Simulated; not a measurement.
## Ag: geometry relaxation

The run: geometry relaxation of Ag (2 atoms in the cell). Method and program: DFT PBE, scalar-relativistic, plane waves, PAW, no spin polarisation.

The structure derives from an entry of the Crystallography Open Database. Figures and captions count atoms from 1; the log counts them from 0 in places.

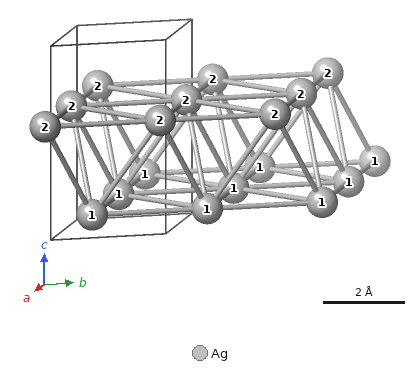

Fig. 1: The structure as given in the input (ball-and-stick view of the cell of the calculation, repeated 3 × 3 × 1, seen slightly off an axis; atoms are numbered from 1 in the order of the input). Near neighbours in the crystal (not all of them lie inside the picture): Ag has 12 Ag at 2.99 Å.

## Input
```yaml
crystal:
  lattice:
    - [2.9917247312, 0.0, 0.0]
    - [-1.4958623656, 2.5909096183, 0.0]
    - [0.0, 0.0, 4.8932006086]
  atoms:
    - { symbol: Ag, position: [0.3333333333, 0.6666666667, 0.25] }
    - { symbol: Ag, position: [0.6666666667, 0.3333333333, 0.75] }
basis:
  ecutwfc: 420
kpoints:
  mp_grid: { grid: [18, 18, 10] }
hamiltonian:
  xc: pbe
scf:
  occupations: { method: gaussian, width: 0.1 }
output:
  forces: true
  stress: true
  eigenvalues: true
relax:
  adjacent_minimum: "off"
  f_tol: 0.01
  max_steps: 30
  cell: { stress_tol: 0.1, fix: [volume] }
```

Machine: 1 thread of an Arm (aarch64) CPU, shared host.

Run as:
```bash
dft run input.yaml --threads 1 --pin off --max-ram 2560MiB --backend cpu --events-out ev --progress --plain --runs-dir out
```

## What the program printed
```
Engine: dft, aarch64-unknown-linux-gnu
Pseudopotentials: kind: paw
Pseudopotential: Ag, paw, valence charge 19, recommended cutoff 420 eV (normal), Ag.paw
Functional definition: PBE
  parameter kappa = 0.804
  parameter beta = 0.06672455060314922
  exchange = pbe_x(kappa = kappa, mu = beta*pi^2/3)
  correlation = pbe_c(beta = beta)
Crystal: 2 atoms, lattice volume = 37.929 Å³
Basis set: ecut = 420 eV, 713 PW (Γ), exchange–correlation on 40×40×72 points (8 copies of the dense FFT grid, shifted against one another)
Bands: 23, of which v1, the nominal top of the filled ones, is band 19 counted from 1 (18 counted from 0)
Symmetry: 24 space group operations
Space group: P63/mmc (ITA 194), of the structure as read, at distance tolerance 3.4e-5 Å
k-points: 222 of 3240
Non-local potential: Ag, projectors of the file, l = 0: 3, l = 1: 2, l = 2: 2, l = 3: 1
PAW form: soft (Blöchl's): semilocal exchange-correlation on the pseudo side does not see the compensation charge
PAW one-centre angular grid: Ag, 590 points (default); XC on 64 Gauss nodes
Initial density: superposition of atomic densities (neutral atoms: chi_scale 0, normalization atom), corrected by the library's trained network
Initial wavefunctions: pseudopotential atomic-orbital guess
Functional: x = pbe(κ = 0.804, μ = 0.2195149727645171), c = pbe(β = 0.06672455060314922)
SCF iter   1: F=—  HF=-15181.065941 eV  |F-HF|=—  |Δ(HF+E_count)|=         —  Δρ=1.07e-3  dr2=1.33e-4  ethr=1.77e-3  ⟨swp⟩=4.6  Hψ=18771  notcnv=0
preconditioner: auto → Kerker (q_TF=auto, 2.729 Å⁻¹)  [metal: Δε(μ)=0.052 eV  Ē_g=10.532 eV  σ=0.100 eV  W_gap=0.27  n_scr=10 (ndim 8)  ℏωp=28.3 eV  f_vac=0.000  D(μ)=0.76/eV (n_scr^D=2)]
SCF iter   2: F=—  HF=-15181.066668 eV  |F-HF|=—  |Δ(HF+E_count)|=   7.27e-4  Δρ=6.48e-4  dr2=5.61e-5  ethr=3.49e-7  ⟨swp⟩=2.5  Hψ=11479  notcnv=0
SCF iter   3: F=—  HF=-15181.066786 eV  |F-HF|=—  |Δ(HF+E_count)|=   1.18e-4  Δρ=7.84e-5  dr2=1.85e-6  ethr=1.48e-7  ⟨swp⟩=2.0  Hψ=7512  notcnv=0
SCF iter   4: F=—  HF=-15181.066786 eV  |F-HF|=—  |Δ(HF+E_count)|=   3.51e-7  Δρ=3.54e-5  dr2=3.58e-7  ethr=4.86e-9  ⟨swp⟩=2.2  Hψ=8009  notcnv=0
iter 5 did not close the SCF: its close was put off for the readings that it lacked (scf_convergence_deferred on its scf_iter line)
SCF iter   5: F=-15181.066786 eV  HF=-15181.066786 eV  |F-HF|=2.89e-9  |Δ(HF+E_count)|=   1.25e-7  Δρ=8.01e-6  dr2=2.91e-8  ethr=9.43e-10  ⟨swp⟩=2.5  Hψ=7471  notcnv=0
SCF iter   6: F=-15181.066786 eV  HF=-15181.066786 eV  |F-HF|=4.46e-10  |Δ(HF+E_count)|=  1.89e-10  Δρ=1.79e-6  dr2=9.65e-10  ethr=7.66e-11  ⟨swp⟩=2.6  Hψ=17046  notcnv=0
SCF 1 converged in 6 iterations: F = -15181.066786 eV  dr2 = 9.65e-10
  greatest PAW one-centre occupation: 1.000 electrons in one spin orbital (limit 2), on the Ag atom at site 1 (counted from 0), in its partial waves of l = 0
relax step   1: F+E_penalty+E_count = -15181.06678625 eV  Δ(F+E_penalty+E_count) = +0.000e0 eV  max|allowed force component| = 5.782e-18 eV/Å  Δτ_max = 0.0000 Å  P = -4.459 GPa  Ω = 37.929 Å³  fix = [volume]  reactions: volume -4.459 GPa  (6 SCF iters, dr2 threshold 1.00e-7 eV, accepted)
Initial density: handed on by an earlier stage of this run
Initial wavefunctions: pseudopotential atomic-orbital guess (no wavefunctions were taken with the density)
iter 1 solved again at ethr=3.65e-10 eV; its pass at ethr=3.10e-3 eV (dr2=1.39e-7 eV) is discarded
SCF iter   1: F=—  HF=-15181.066780 eV  |F-HF|=—  |Δ(HF+E_count)|=         —  Δρ=1.84e-6  dr2=1.01e-9  ethr=3.65e-10  ⟨swp⟩=4.0  Hψ=37070  notcnv=0
preconditioner: auto → Kerker (q_TF=auto, 2.729 Å⁻¹)  [metal: Δε(μ)=0.050 eV  Ē_g=10.532 eV  σ=0.100 eV  W_gap=0.26  n_scr=10 (ndim 8)  ℏωp=28.3 eV  f_vac=0.000  D(μ)=0.76/eV (n_scr^D=2)]
SCF iter   2: F=—  HF=-15181.066786 eV  |F-HF|=—  |Δ(HF+E_count)|=   6.23e-6  Δρ=1.21e-6  dr2=4.96e-10  ethr=2.66e-12  ⟨swp⟩=2.0  Hψ=9316  notcnv=0
SCF iter   3: F=-15181.066786 eV  HF=-15181.066786 eV  |F-HF|=0.00e0  |Δ(HF+E_count)|=  1.69e-10  Δρ=3.42e-7  dr2=2.77e-11  ethr=1.00e-12  ⟨swp⟩=2.7  Hψ=18828  notcnv=0
SCF 2 converged in 3 iterations: F = -15181.066786 eV  dr2 = 2.77e-11
relax step   2: F+E_penalty+E_count = -15181.06678625 eV  Δ(F+E_penalty+E_count) = -7.094e-11 eV  max|allowed force component| = 9.252e-18 eV/Å  Δτ_max = 0.0000 Å  P = -4.459 GPa  Ω = 37.929 Å³  fix = [volume]  reactions: volume -4.459 GPa  stress off target by 6.91e-3 GPa on what of the cell is left free  SCF on the basis re-selected at this cell (its energy is not comparable with the rows above)  (3 SCF iters)
basis re-selected at this cell: Δ(F+E_penalty+E_count) = -7.094e-11 eV, ΔP = +0.000 GPa vs the last step (what re-selecting the basis moved, of the pressure what is left beyond the Pulay correction that the steps carried, after the strain that the cell walked since its last selection, with what the two solves' SCF thresholds leave and, on support functions, any second-order correction that the steps lacked; it is no measure of the basis error at this ecutwfc). This SCF's stress stands 6.91e-3 GPa from its target on what of the cell is left free (relax.cell.stress_tol is 1.00e-1 GPa) and its largest allowed force component is 9.25e-18 eV/Å (relax.f_tol is 1.00e-2 eV/Å): within both
SCF converged after 3 iterations
Free energy (F): -15181.066786 eV
Harris-Foulkes:  -15181.066786 eV  (|F-HF|=0.00e0)
Internal energy: -15181.062976 eV  (E = F + TS)
E sigma→0 (E₀):  -15181.064881 eV
Entropy (-TS):   -0.003810 eV (-1.905 meV/atom)
Fermi energy:    15.077324 eV
--- Per-component energies (eV) ---
  E_band       = -543.817357
  E_kinetic    = 1052.760262
  E_local      = -4717.727788  (includes V_loc(G=0)·N_el)
  E_nonlocal   = 160.622594
  E_hartree    = 2126.251761
  E_xc         = -368.547635
  E_vxc        = -468.136333  (∫ρ·V_xc dr)
  E_paw        = -7804.497995  (= ΣΔE_a)
  E_vpaw       = -823.839977  (= ΣTr[D̂ρ^β])
  E_aug_tail   = 0.000614  (compensation charges beyond the density's cutoff)
  E_ewald      = -5629.924788
  E_smearing   = -0.003810  (= −TS)
  E_closure    = 0.000000  (closes the sum)
  Σ components = -15181.066786   (vs F -15181.066786, Δ=0.00e0)
--- Forces (eV/Å), atoms counted from 1 ---
  atom   1  Ag     0.00000000    -0.00000000     0.00000000
  atom   2  Ag    -0.00000000     0.00000000     0.00000000
  max |Σ_I F_I| component: 4.63e-18 eV/Å
--- Stress (GPa, compression-positive) ---
       -4.462669      -0.000000       0.000000
       -0.000000      -4.462669      -0.000000
        0.000000      -0.000000      -4.452310
  P = ⅓ Tr σ = -4.4592 GPa (-44.592 kbar)
--- Band table (eV; the first three rows and the last of 222) ---
  k-point 0: bands = ["-76.6158", "-76.6059", "-40.1456", "-40.0537", "-40.0537", "-40.0394", "-40.0373", "-40.0373", "8.0457", "9.3112", "10.6415", "10.7287", "10.7287", "10.9238", "10.9238", "11.2197", "11.2197", "12.0615", "12.0615", "14.9405", "18.1110", "30.3313", "32.0606"]
  k-point 1: bands = ["-76.6156", "-76.6061", "-40.1430", "-40.0533", "-40.0533", "-40.0421", "-40.0377", "-40.0377", "8.1177", "9.3253", "10.6284", "10.7096", "10.7096", "10.9063", "10.9063", "11.2650", "11.2650", "12.0548", "12.0548", "14.4106", "18.7658", "30.2467", "31.8311"]
  k-point 2: bands = ["-76.6149", "-76.6068", "-40.1355", "-40.0522", "-40.0522", "-40.0497", "-40.0389", "-40.0389", "8.3278", "9.3629", "10.5971", "10.6737", "10.6737", "10.8594", "10.8594", "11.3769", "11.3769", "12.0314", "12.0314", "13.4084", "20.1440", "29.9308", "31.1295"]
  k-point 221: bands = ["-76.6033", "-76.6033", "-40.1242", "-40.1242", "-40.1031", "-40.1031", "-40.0612", "-40.0612", "9.9879", "9.9879", "10.3583", "10.3583", "10.8172", "10.8172", "11.2643", "11.2643", "12.0966", "12.0966", "18.9152", "18.9152", "20.2878", "20.2878", "20.2977"]
--- Relaxed structure (1 steps of the walk, 1 accepted, 1 SCFs on fresh bases) ---
  F+E_penalty+E_count = -15181.06678625 eV   max|allowed force component| = 9.252e-18 eV/Å   (the final SCF, on the basis selected at the relaxed cell)
  cell:  # Å, volume = 37.9286 Å³
    - [2.991724731171496, 0.0, 0.0]
    - [-1.495862365585748, 2.5909096183246856, 0.0]
    - [0.0, 0.0, 4.8932006086]
  atoms:
    - { symbol: Ag, position: [0.33333333333333326, 0.6666666666666665, 0.25] }
    - { symbol: Ag, position: [0.6666666666666665, 0.33333333333333326, 0.75] }
```

## Trajectory as extended XYZ (Å, eV, eV/Å), 2 frames, from step=1 to step=2
```
2
Lattice="2.9917 0.0000 0.0000 -1.4959 2.5909 0.0000 0.0000 0.0000 4.8932" Properties=species:S:1:pos:R:3:forces:R:3 step=1 energy=-15181.06679 pressure_GPa=-4.46
Ag    0.0000    1.7273    1.2233    0.0000   0.0000   0.0000
Ag    1.4959    0.8636    3.6699    0.0000   0.0000   0.0000
2
Lattice="2.9917 0.0000 0.0000 -1.4959 2.5909 0.0000 0.0000 0.0000 4.8932" Properties=species:S:1:pos:R:3:forces:R:3 step=2 energy=-15181.06679 pressure_GPa=-4.46
Ag    0.0000    1.7273    1.2233    0.0000   0.0000   0.0000
Ag    1.4959    0.8636    3.6699    0.0000   0.0000   0.0000
```

## Results in brief

- outcome: converged
- space group (tolerance 0.01 Å): P6₃/mmc (194)
- electrons treated: 38
- free energy: −15181.0668 eV
- Fermi energy: 15.077 eV
- gap on the k-point mesh: none (metallic)
- pressure: −4.46 GPa
- final volume: 37.93 Å³
- largest force (length of the vector) at the end: under 0.001 eV/Å
- final cell: a = 2.992 Å, b = 2.992 Å, c = 4.893 Å, α = 90.00°, β = 90.00°, γ = 120.00°
- wall time: 16 s
- peak memory: 0.42 GiB
